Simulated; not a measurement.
## HF: geometry relaxation

HF, computed with RKS PBE0-D4/def2-TZVP.

Figures and captions count atoms from 1; the log counts them from 0 in places.

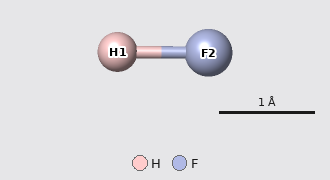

**Figure 1.** The starting structure (ball-and-stick view, seen at a tilt; atoms are numbered from 1 in the order of the input). Bond lengths as drawn: F–H 0.96 Å.

**Input file**
```yaml
crystal:
  periodic: [false, false, false]
  atoms:
    - {symbol: H, position_ang: [-0.394002, -1.339528, -0.355516]}
    - {symbol: F, position_ang: [-1.054016, -1.640741, 0.273639]}
basis:
  gaussian: {orbitals: def2-TZVP}
hamiltonian: {xc: pbe0, dispersion: d4}
relax: {f_tol: 0.005, max_steps: 200}
```

Launched with:
```bash
dft run in.yaml --threads 2 --pin off --events-out ev --progress --plain --max-ram 4352MiB
```

**What the program printed**
```
Functional definition: PBE0
  name "PBE0"
  cite "Adamo & Barone, J. Chem. Phys. 110, 6158 (1999) doi:10.1063/1.478522"
  cite "Perdew, Burke & Ernzerhof, Phys. Rev. Lett. 77, 3865 (1996) doi:10.1103/PhysRevLett.77.3865"
  parent pbe
  parameter a = 0.25
  parameter kappa = 0.804
  parameter beta = 0.06672455060314922
  exchange = (1 - a)*pbe_x(kappa = kappa, mu = beta*pi^2/3) + a*exact_x
  correlation = pbe_c(beta = beta)
200 factors; their error is unknown
mean field evaluation 1: about -2730.3666 eV, gradient 3.1e1 eV
mean field evaluation 2: about -2728.9390 eV, gradient 4.7e1 eV
mean field evaluation 4: about -2731.7444 eV, gradient 1.5e-1 eV
mean field evaluation 8: about -2731.7570 eV, gradient 1.3e-3 eV
mean field -2731.75699421 eV, -100.3902178858 hartree, gradient 7.4e-6 eV, S^2 0.000000; 0 other end points of the search recorded, 0 dependent functions left out
the calculation of the forces begins
reference -2731.75700319 eV, -100.3902182159 hartree; 5, 5 occupied and 32, 32 virtual orbitals, 200 factors
relax step   1: F+E_penalty+E_count = -2731.75852067 eV  Δ(F+E_penalty+E_count) = +0.000e0 eV  max|allowed force component| = 1.455e0 eV/Å  Δτ_max = 0.0000 Å  (21 SCF iters, accepted)
these checks for a lower state are left out or cut short: starts, cluster_reference, orbital_swaps, neighbouring_geometries, increment
200 factors; their error is unknown
mean field evaluation 16: about -2731.7992 eV, gradient 1.9e-1 eV
mean field -2731.79922137 eV, -100.3917697052 hartree, gradient 2.5e-5 eV, S^2 0.000000; 0 other end points of the search recorded, 0 dependent functions left out
the calculation of the forces begins
reference -2731.79922994 eV, -100.3917700202 hartree; 5, 5 occupied and 32, 32 virtual orbitals, 200 factors
relax step   2: F+E_penalty+E_count = -2731.80073765 eV  Δ(F+E_penalty+E_count) = -4.222e-2 eV  max|allowed force component| = 3.686e-1 eV/Å  Δτ_max = 0.0156 Å  (24 SCF iters, accepted)
these checks for a lower state are left out or cut short: starts, cluster_reference, orbital_swaps, neighbouring_geometries, increment
200 factors; their error is unknown
mean field -2731.80166963 eV, -100.3918596774 hartree, gradient 2.5e-5 eV, S^2 0.000000; 0 other end points of the search recorded, 0 dependent functions left out
the calculation of the forces begins
reference -2731.80167806 eV, -100.3918599869 hartree; 5, 5 occupied and 32, 32 virtual orbitals, 200 factors
relax step   3: F+E_penalty+E_count = -2731.80318260 eV  Δ(F+E_penalty+E_count) = -2.445e-3 eV  max|allowed force component| = 4.204e-2 eV/Å  Δτ_max = 0.0051 Å  (25 SCF iters, accepted)
these checks for a lower state are left out or cut short: starts, cluster_reference, orbital_swaps, neighbouring_geometries, increment
200 factors; their error is unknown
mean field evaluation 32: about -2731.8017 eV, gradient 1.9e-1 eV
mean field -2731.80168947 eV, -100.3918604061 hartree, gradient 2.5e-5 eV, S^2 0.000000; 0 other end points of the search recorded, 0 dependent functions left out
the calculation of the forces begins
reference -2731.80169791 eV, -100.3918607165 hartree; 5, 5 occupied and 32, 32 virtual orbitals, 200 factors
relax step   4: F+E_penalty+E_count = -2731.80320295 eV  Δ(F+E_penalty+E_count) = -2.035e-5 eV  max|allowed force component| = 2.428e-2 eV/Å  Δτ_max = 0.0008 Å  (25 SCF iters, accepted)
these checks for a lower state are left out or cut short: starts, cluster_reference, orbital_swaps, neighbouring_geometries, increment
200 factors; their error is unknown
mean field -2731.80169997 eV, -100.3918607921 hartree, gradient 2.5e-5 eV, S^2 0.000000; 0 other end points of the search recorded, 0 dependent functions left out
the calculation of the forces begins
reference -2731.80170840 eV, -100.3918611022 hartree; 5, 5 occupied and 32, 32 virtual orbitals, 200 factors
relax step   5: F+E_penalty+E_count = -2731.80321326 eV  Δ(F+E_penalty+E_count) = -1.031e-5 eV  max|allowed force component| = 4.029e-5 eV/Å  Δτ_max = 0.0003 Å  (25 SCF iters, accepted)
200 factors; their error is unknown
mean field evaluation 64: about -2731.8017 eV, gradient 6.9e-6 eV
```

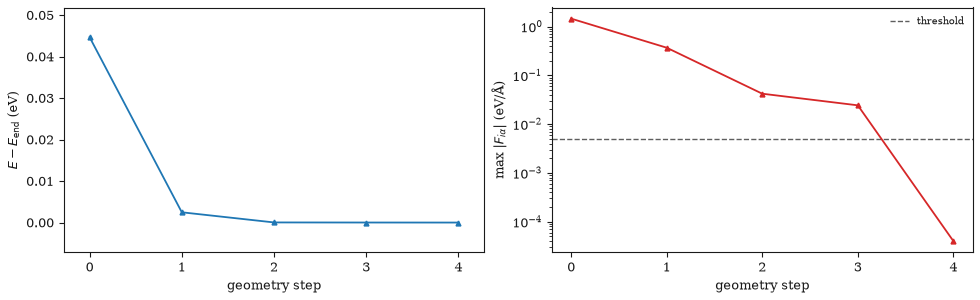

**Figure 2.** Progress of the relaxation, step by step (the first geometry is step 0 here and step 1 in the log).

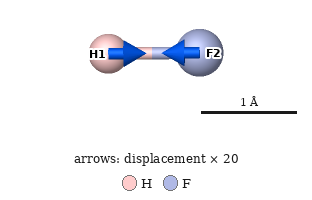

**Figure 3.** The starting structure with the displacements as blue arrows, magnified 20 times (ball-and-stick view, seen at a tilt). The two geometries are laid on each other by the best rigid fit. The largest moves after the best rigid fit, 0.020 Å, are those of H1 and F2. Largest moves by element: F 0.020 Å, H 0.020 Å. Among the contacts that change: H1–F2 0.960 → 0.920 Å. The energy falls by 0.045 eV in 4 geometry steps. The largest force component goes from 1.5 to under 0.0001 eV/Å. (Atoms are counted from 1 in the order of the input.)

```
mean field -2731.80169997 eV, -100.3918607921 hartree, gradient 2.5e-5 eV, S^2 0.000000; 1 other end points of the search recorded, 0 dependent functions left out
the calculation of the forces begins
reference -2731.80170840 eV, -100.3918611022 hartree; 5, 5 occupied and 32, 32 virtual orbitals, 200 factors
Total energy: -2731.80322170 eV, -100.3919167147 hartree
Atom 0 at    -0.407834    -1.345840    -0.342331 Å, force    -0.000040    -0.000018     0.000038 eV/Å
Atom 1 at    -1.040184    -1.634429     0.260454 Å, force     0.000040     0.000018    -0.000038 eV/Å
Dipole moment:     0.275486     0.125724    -0.262605 e Å
```

**Trajectory as extended XYZ (Å, eV, eV/Å), 5 frames, from step=1 to step=5**
```
2
Properties=species:S:1:pos:R:3:forces:R:3 step=1 energy=-2731.75852
H    -0.3940   -1.3395   -0.3555   -1.4546  -0.6638   1.3866
F    -1.0540   -1.6407    0.2736    1.4546   0.6638  -1.3866
2
Properties=species:S:1:pos:R:3:forces:R:3 step=2 energy=-2731.80074
H    -0.4047   -1.3444   -0.3453   -0.3686  -0.1682   0.3514
F    -1.0433   -1.6359    0.2634    0.3686   0.1682  -0.3514
2
Properties=species:S:1:pos:R:3:forces:R:3 step=3 energy=-2731.80318
H    -0.4082   -1.3460   -0.3420    0.0420   0.0192  -0.0401
F    -1.0398   -1.6343    0.2601   -0.0420  -0.0192   0.0401
2
Properties=species:S:1:pos:R:3:forces:R:3 step=4 energy=-2731.80320
H    -0.4076   -1.3457   -0.3425   -0.0243  -0.0111   0.0231
F    -1.0404   -1.6345    0.2606    0.0243   0.0111  -0.0231
2
Properties=species:S:1:pos:R:3:forces:R:3 step=5 energy=-2731.80321
H    -0.4078   -1.3458   -0.3423    0.0000   0.0000   0.0000
F    -1.0402   -1.6344    0.2605    0.0000   0.0000   0.0000
```

**Summary**

| quantity | value |
| --- | --- |
| outcome | converged |
| total energy | −2731.8032 eV |
| mean-field energy | −2731.8017 eV |
| dispersion energy | −0.0015 eV |
| SCF solution under orbital rotations | stable |
| largest force (length of the vector) at the end | under 0.001 eV/Å |
| dipole moment | 1.93 D |
| hardware | 2 threads of Arm Neoverse V1, 23 GiB of memory available, shared host |
| wall time | 0.9 s (CPU time 1.5 s) |
| peak memory | 0.37 GiB |
